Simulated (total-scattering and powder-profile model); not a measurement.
# CsAuBr₃: one structure, two pair distribution functions

CsAuBr₃ (space group I4/mmm, No. 139); a = 7.759 Å and c = 11.308 Å. Both functions were computed from this structure, cut at Q = 22 Å⁻¹.

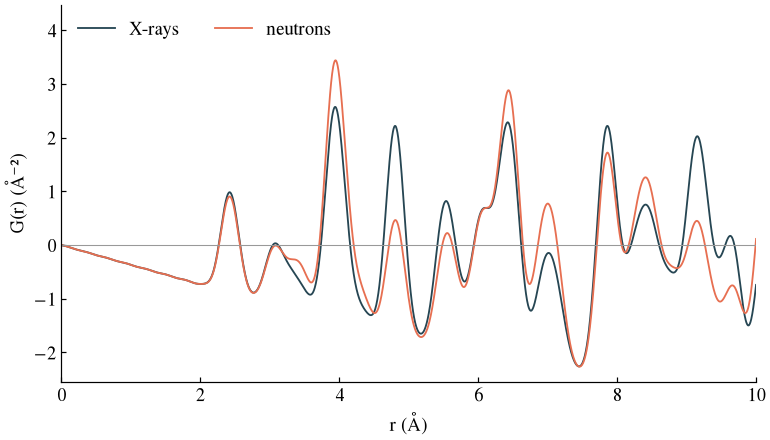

Every pair of atoms contributes at the same distance to both curves, but not with the same weight, since it counts by the product of what both atoms scatter. Au–Au pairs, nearest at 5.49 Å, have a weight of 2.73 with X-rays and 1.30 with neutrons (1 would be a pair of average scatterers). X-rays weigh atoms by their electrons (Au 79, Cs 55 and Br 35), neutrons by nuclear scattering lengths (Au 7.6 fm, Cs 5.4 fm and Br 6.8 fm).
